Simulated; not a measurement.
# BH7OSi2: one molecule under many settings

How do the results and run time of BH7OSi2 respond when the settings are drawn wide?

Computed with an electronic-structure code, Gaussian basis. Level: the settings change from run to run.

1 further run of the same task is left out (it didn't finish).

**1. The molecule**

The structure was relaxed beforehand with PBE0-D4 in a triple-zeta def2 set.

SMILES `BO[SiH2][SiH3]`, 11 atoms, charge 0, spin multiplicity 1.

Atoms are counted from 1 here; the program's logs count them from 0.

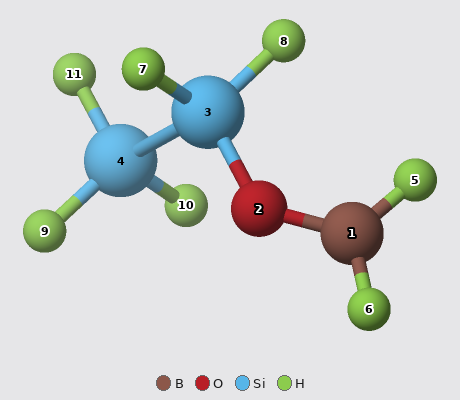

The structure; boron brown, oxygen red, silicon blue, hydrogen green; atoms are numbered from 1 in the order of the file.

As a file:

```xyz
11

B    -1.1246    2.0173    0.6139
O    -0.0220    1.3253    0.2697
Si    0.5207   -0.1897    0.6960
Si    0.5878   -1.5404   -1.2148
H    -1.9210    1.5395    1.3803
H    -1.2784    3.1057    0.1358
H     1.8774   -0.0234    1.2783
H    -0.3807   -0.7691    1.7303
H     1.5008   -0.9610   -2.2349
H    -0.7745   -1.6684   -1.7983
H     1.0798   -2.8929   -0.8357
```

**2. r2SCAN/6-31G**

This run has rVV10 dispersion.

Input file in.yaml:

```yaml
crystal:
  periodic: [false, false, false]
  atoms:
    - {symbol: B, position_ang: [-1.124560, 2.017278, 0.613935]}
    - {symbol: O, position_ang: [-0.022034, 1.325347, 0.269708]}
    - {symbol: Si, position_ang: [0.520745, -0.189732, 0.695958]}
    - {symbol: Si, position_ang: [0.587763, -1.540383, -1.214793]}
    - {symbol: H, position_ang: [-1.921011, 1.539473, 1.380285]}
    - {symbol: H, position_ang: [-1.278427, 3.105728, 0.135764]}
    - {symbol: H, position_ang: [1.877402, -0.023366, 1.278255]}
    - {symbol: H, position_ang: [-0.380715, -0.769145, 1.730313]}
    - {symbol: H, position_ang: [1.500819, -0.961020, -2.234949]}
    - {symbol: H, position_ang: [-0.774486, -1.668414, -1.798294]}
    - {symbol: H, position_ang: [1.079803, -2.892867, -0.835681]}
basis:
  gaussian: {orbitals: 6-31G}
hamiltonian: {xc: {name: r2SCAN}, dispersion: rvv10}
output: {forces: true}
```

Started as:

```
> dft run in.yaml --threads 2 --pin off --events-out ev --progress --plain --max-ram 4352MiB
```

Standard output (excerpt; [...] marks lines left out):

```text
Functional definition: r2SCAN+rVV10
  name "r2SCAN+rVV10"
  cite "Furness, Kaplan, Ning, Perdew & Sun, J. Phys. Chem. Lett. 11, 8208 (2020) doi:10.1021/acs.jpclett.0c02405"
  cite "Furness, Kaplan, Ning, Perdew & Sun, J. Phys. Chem. Lett. 11, 9248 (2020) doi:10.1021/acs.jpclett.0c03077"
  cite "Vydrov & Van Voorhis, J. Chem. Phys. 133, 244103 (2010) doi:10.1063/1.3521275"
  cite "Sabatini, Gorni & de Gironcoli, Phys. Rev. B 87, 041108(R) (2013) doi:10.1103/PhysRevB.87.041108"
  cite "Ning et al., Phys. Rev. B 106, 075422 (2022) doi:10.1103/PhysRevB.106.075422"
  parent "r2scan"
[...]
705 factors; integrals over basis functions are off by at most 2.3e-4 eV
[...]
mean field -18585.14138762 eV, -682.9913485338 hartree, gradient 1.8e-5 eV, S^2 0.000000; 0 other end points of the search recorded, 0 dependent functions left out
[...]
reference -18585.14139880 eV, -682.9913489445 hartree; 24, 24 occupied and 34, 34 virtual orbitals, 705 factors
Total energy: -18585.14139880 eV, -682.9913489445 hartree
Atom 0 at    -1.124560     2.017278     0.613935 Å, force    -0.783483     0.891998     0.053817 eV/Å
Atom 1 at    -0.022034     1.325347     0.269708 Å, force    -0.243961     1.616601    -0.676927 eV/Å
Atom 2 at     0.520745    -0.189732     0.695958 Å, force     1.034847    -2.209263     0.311424 eV/Å
Atom 3 at     0.587763    -1.540383    -1.214793 Å, force    -0.008952     0.092040     0.087066 eV/Å
Atom 4 at    -1.921011     1.539473     1.380285 Å, force    -0.029795    -0.038409     0.032142 eV/Å
Atom 5 at    -1.278427     3.105728     0.135764 Å, force    -0.019726    -0.038756     0.033318 eV/Å
Atom 6 at     1.877402    -0.023366     1.278255 Å, force     0.270748     0.021605     0.132900 eV/Å
Atom 7 at    -0.380715    -0.769145     1.730313 Å, force    -0.229341    -0.129314     0.264110 eV/Å
Atom 8 at     1.500819    -0.961020    -2.234949 Å, force     0.164134     0.095583    -0.185713 eV/Å
Atom 9 at    -0.774486    -1.668414    -1.798294 Å, force    -0.245180    -0.037839    -0.113607 eV/Å
Atom 10 at     1.079803    -2.892867    -0.835681 Å, force     0.090710    -0.264245     0.061469 eV/Å
Dipole moment:     0.080408    -0.333140     0.079436 e Å
```

Wall time 7.5 s (2 threads of Arm Neoverse N1, shared host).

Largest force 2.459 eV/Å, dipole 1.69 D.

**3. B3LYP5/x2c-TZVPPall**

This run has multiplicity 3, restricted open-shell orbitals, density fitting with cc-pVTZ-jkfit, a point charge of 0.50 e beside it, the search for lower states set to off.

Changes to in.yaml since step 2:

```diff
@@ -15,4 +15,5 @@
 basis:
-  gaussian: {orbitals: 6-31G}
-hamiltonian: {xc: {name: r2SCAN}, dispersion: rvv10}
-output: {forces: true}
+  gaussian: {orbitals: x2c-TZVPPall, fitting: {mean_field: cc-pVTZ-jkfit}, point_charges: [{charge: 0.50, position_ang: [5.565, -0.080, 0.188]}]}
+magnetization: {spin_polarized: false, initial_magnetization: 2}
+hamiltonian: {xc: {name: B3LYP5}}
+scf: {lower_state_search: off}
```

Same command.

Standard output (excerpt; [...] marks lines left out):

```text
Functional definition: B3LYP5
  name "B3LYP5"
  cite "Stephens, Devlin, Chabalowski & Frisch, J. Phys. Chem. 98, 11623 (1994) doi:10.1021/j100096a001"
  cite "Becke, Phys. Rev. A 38, 3098 (1988) doi:10.1103/PhysRevA.38.3098"
  cite "Lee, Yang & Parr, Phys. Rev. B 37, 785 (1988) doi:10.1103/PhysRevB.37.785"
  cite "Vosko, Wilk & Nusair, Can. J. Phys. 58, 1200 (1980) doi:10.1139/p80-159"
[...]
610 factors; integrals over basis functions are off by at most 9.9e-1 eV
[...]
mean field -18621.82975437 eV, -684.3396211434 hartree, gradient 8.5e-6 eV, S^2 2.000000; 0 other end points of the search recorded, 0 dependent functions left out
reference -18621.83007414 eV, -684.3396328950 hartree; 25, 23 occupied and 219, 221 virtual orbitals, 610 factors
Total energy: -18621.83007414 eV, -684.3396328950 hartree
Relativity: scalar
Checks for a lower state left out: stability, starts, cluster_reference, orbital_swaps, neighbouring_geometries, increment
```

Run time: 9.5 s. Hardware: 2 threads of Arm Neoverse N1, shared host; peak memory 0.36 GiB.

**4. wB97X-V/pcseg-2**

Set apart from the defaults: atoms shaken by 0.03 Å, a grid of angular degree 23, high accuracy, the search for lower states set to full.

Input file in.yaml:

```yaml
crystal:
  periodic: [false, false, false]
  atoms:
    - {symbol: B, position_ang: [-1.087073, 2.017822, 0.603606]}
    - {symbol: O, position_ang: [-0.012309, 1.351011, 0.292754]}
    - {symbol: Si, position_ang: [0.514423, -0.207534, 0.673488]}
    - {symbol: Si, position_ang: [0.619513, -1.513274, -1.171846]}
    - {symbol: H, position_ang: [-1.957328, 1.557681, 1.388595]}
    - {symbol: H, position_ang: [-1.302886, 3.067975, 0.108243]}
    - {symbol: H, position_ang: [1.921896, 0.007153, 1.322243]}
    - {symbol: H, position_ang: [-0.398550, -0.780906, 1.720351]}
    - {symbol: H, position_ang: [1.451131, -0.923456, -2.250464]}
    - {symbol: H, position_ang: [-0.774871, -1.635079, -1.787959]}
    - {symbol: H, position_ang: [1.025900, -2.832904, -0.801604]}
basis:
  gaussian: {orbitals: pcseg-2, final_grid: {core_spheres: 8, valence_spheres: 7, degree: 23}}
hamiltonian: {xc: {name: wB97X-V}}
accuracy: high
scf: {lower_state_search: full}
output: {forces: true}
```

The command is unchanged.

Standard output (excerpt; [...] marks lines left out):

```text
Functional definition: wB97X-V
  name "wB97X-V"
  cite "Mardirossian & Head-Gordon, Phys. Chem. Chem. Phys. 16, 9904 (2014) doi:10.1039/C3CP54374A"
  cite "Becke, J. Chem. Phys. 107, 8554 (1997) doi:10.1063/1.475007"
  cite "Vydrov & Van Voorhis, J. Chem. Phys. 133, 244103 (2010) doi:10.1063/1.3521275"
[...]
      + integral(e_c_pw_opposite_spin*poly(b97_u_opposite, cos0, cos1)) + vv10(b, c)
4132 factors; integrals over basis functions are off by at most 1.1e-8 eV
548 factors; integrals over basis functions are off by at most 2.4e-9 eV
[...]
mean field -18592.48674055 eV, -683.2612852750 hartree, gradient 5.0e-8 eV, S^2 0.000000; 0 other end points of the search recorded, 0 dependent functions left out
[...]
reference -18592.48674024 eV, -683.2612852637 hartree; 24, 24 occupied and 202, 202 virtual orbitals, 4132 factors
Total energy: -18592.48674024 eV, -683.2612852637 hartree
[...]
Atom 1 at    -0.012309     1.351011     0.292754 Å, force     1.835469    -1.679480    -0.491290 eV/Å
Atom 2 at     0.514423    -0.207534     0.673488 Å, force     0.913343     1.256539     1.648621 eV/Å
Atom 3 at     0.619513    -1.513274    -1.171846 Å, force    -1.267347     0.438798    -1.623181 eV/Å
Atom 4 at    -1.957328     1.557681     1.388595 Å, force     0.798433     0.202299    -0.523796 eV/Å
Atom 5 at    -1.302886     3.067975     0.108243 Å, force     0.086839     0.497995    -0.207360 eV/Å
Atom 6 at     1.921896     0.007153     1.322243 Å, force    -1.089684    -0.279684    -0.532824 eV/Å
Atom 7 at    -0.398550    -0.780906     1.720351 Å, force     0.166407     0.074878    -0.263472 eV/Å
Atom 8 at     1.451131    -0.923456    -2.250464 Å, force     0.192841    -0.066670     0.151619 eV/Å
Atom 9 at    -0.774871    -1.635079    -1.787959 Å, force     0.565250     0.068704     0.390343 eV/Å
Atom 10 at     1.025900    -2.832904    -0.801604 Å, force     0.485853    -0.972947     0.274568 eV/Å
Dipole moment:     0.146867    -0.306969    -0.006450 e Å
```

Wall time 2 min (2 threads of Arm Neoverse N1, shared host); peak memory 1.6 GiB.

Largest force 2.970 eV/Å, dipole 1.63 D.

**5. PBE0-DH/pcseg-2**

Set apart from the defaults: high accuracy.

Input file in.yaml:

```yaml
crystal:
  periodic: [false, false, false]
  atoms:
    - {symbol: B, position_ang: [-1.124560, 2.017278, 0.613935]}
    - {symbol: O, position_ang: [-0.022034, 1.325347, 0.269708]}
    - {symbol: Si, position_ang: [0.520745, -0.189732, 0.695958]}
    - {symbol: Si, position_ang: [0.587763, -1.540383, -1.214793]}
    - {symbol: H, position_ang: [-1.921011, 1.539473, 1.380285]}
    - {symbol: H, position_ang: [-1.278427, 3.105728, 0.135764]}
    - {symbol: H, position_ang: [1.877402, -0.023366, 1.278255]}
    - {symbol: H, position_ang: [-0.380715, -0.769145, 1.730313]}
    - {symbol: H, position_ang: [1.500819, -0.961020, -2.234949]}
    - {symbol: H, position_ang: [-0.774486, -1.668414, -1.798294]}
    - {symbol: H, position_ang: [1.079803, -2.892867, -0.835681]}
basis:
  gaussian: {orbitals: pcseg-2}
hamiltonian: {xc: {name: PBE0-DH}}
accuracy: high
```

Launched as before.

Standard output (excerpt; [...] marks lines left out):

```text
Functional definition: PBE0-DH
  name "PBE0-DH"
  cite "Brémond & Adamo, J. Chem. Phys. 135, 024106 (2011) doi:10.1063/1.3604569"
  cite "Perdew, Burke & Ernzerhof, Phys. Rev. Lett. 77, 3865 (1996) doi:10.1103/PhysRevLett.77.3865"
[...]
4114 factors; integrals over basis functions are off by at most 1.3e-8 eV
[...]
mean field -18582.38307352 eV, -682.8899823601 hartree, gradient 1.0e-7 eV, S^2 0.000000; 0 other end points of the search recorded, 0 dependent functions left out
12 core orbitals not correlated: weight in the atoms' cores, before any rotation towards them, 1.000 or more for the frozen orbitals, at most 0.000 for the correlated occupied ones
reference -18582.38307619 eV, -682.8899824584 hartree; 12, 12 occupied and 202, 202 virtual orbitals, 4114 factors
second order -19.32648578 eV of doubles, -0.00000000 eV of singles
Total energy: -18584.79888691 eV, -682.9787618650 hartree
```

Run time: 47 s. Hardware: 2 threads of Arm Neoverse N1, shared host; peak memory 1.4 GiB.

**6. SPW92/def2-mTZVPP**

Changes to in.yaml since step 5:

```diff
@@ -15,4 +15,4 @@
 basis:
-  gaussian: {orbitals: pcseg-2}
-hamiltonian: {xc: {name: PBE0-DH}}
-accuracy: high
+  gaussian: {orbitals: def2-mTZVPP}
+hamiltonian: {xc: {name: SPW92}}
+output: {forces: true}
```

Same command.

Standard output (excerpt; [...] marks lines left out):

```text
Functional definition: SPW92
  name "SPW92"
  cite "Dirac, Proc. Camb. Phil. Soc. 26, 376 (1930) doi:10.1017/S0305004100016108"
  cite "Slater, Phys. Rev. 81, 385 (1951) doi:10.1103/PhysRev.81.385"
  cite "Perdew & Wang, Phys. Rev. B 45, 13244 (1992) doi:10.1103/PhysRevB.45.13244"
[...]
1219 factors; their error is unknown
[...]
mean field -18508.00581201 eV, -680.1566684145 hartree, gradient 4.2e-5 eV, S^2 0.000000; 0 other end points of the search recorded, 0 dependent functions left out
[...]
reference -18508.00586512 eV, -680.1566703663 hartree; 24, 24 occupied and 108, 108 virtual orbitals, 1219 factors
Total energy: -18508.00586512 eV, -680.1566703663 hartree
Atom 0 at    -1.124560     2.017278     0.613935 Å, force     0.227314    -0.185786    -0.056582 eV/Å
Atom 1 at    -0.022034     1.325347     0.269708 Å, force    -0.136613     0.286244    -0.051939 eV/Å
Atom 2 at     0.520745    -0.189732     0.695958 Å, force    -0.001320    -0.280405    -0.222564 eV/Å
Atom 3 at     0.587763    -1.540383    -1.214793 Å, force    -0.018161     0.211237     0.232414 eV/Å
Atom 4 at    -1.921011     1.539473     1.380285 Å, force    -0.111346    -0.137189     0.145832 eV/Å
Atom 5 at    -1.278427     3.105728     0.135764 Å, force     0.010408     0.194021    -0.107758 eV/Å
Atom 6 at     1.877402    -0.023366     1.278255 Å, force     0.146925     0.045119     0.049525 eV/Å
Atom 7 at    -0.380715    -0.769145     1.730313 Å, force    -0.126358    -0.041930     0.119839 eV/Å
Atom 8 at     1.500819    -0.961020    -2.234949 Å, force     0.092844     0.054021    -0.101600 eV/Å
Atom 9 at    -0.774486    -1.668414    -1.798294 Å, force    -0.134643    -0.014742    -0.055313 eV/Å
Atom 10 at     1.079803    -2.892867    -0.835681 Å, force     0.050950    -0.130590     0.048147 eV/Å
Dipole moment:     0.090022    -0.240258     0.032167 e Å
```

It took 2.1 s on 2 threads of Arm Neoverse N1, shared host.

Largest force 0.358 eV/Å, dipole 1.24 D.

[end of part 1 of 2]
